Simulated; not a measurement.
# How the atoms sit in Ti₆O₁₁

Ti₆O₁₁ in the triclinic space group P1̄; a = 5.556 Å, b = 7.117 Å, c = 9.732 Å, α = 89.9°, β = 79.4° and γ = 71.5°. Cell and atoms were relaxed with r²SCAN.

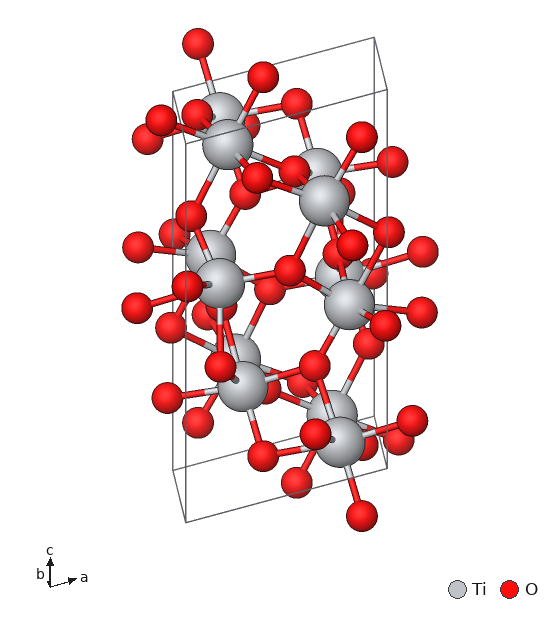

The frame is the conventional cell. Atoms beyond the cell are drawn where they complete the neighbours of those inside.

Of the 12 Ti atoms in the cell, 8 have six O neighbours, 1.88–2.12 Å away, at the corners of a distorted octahedron. The other 4 have six O neighbours, 1.83–2.21 Å away. Taken together, the bonds run through the whole crystal in three dimensions.

With 2 formula units in a cell of 358.1 Å³ the density is 4.30 g/cm³. The structure is taken as given: this run doesn't tell whether it is the form that the compound takes at room conditions.

Measured cost: 33 min on 4 threads of AMD EPYC 9R45 (Zen 5), shared host (cell relaxation, r2SCAN, spin-polarised, Ti6O11, 34 atoms, k-mesh 8×6×4, cutoff 500 eV).
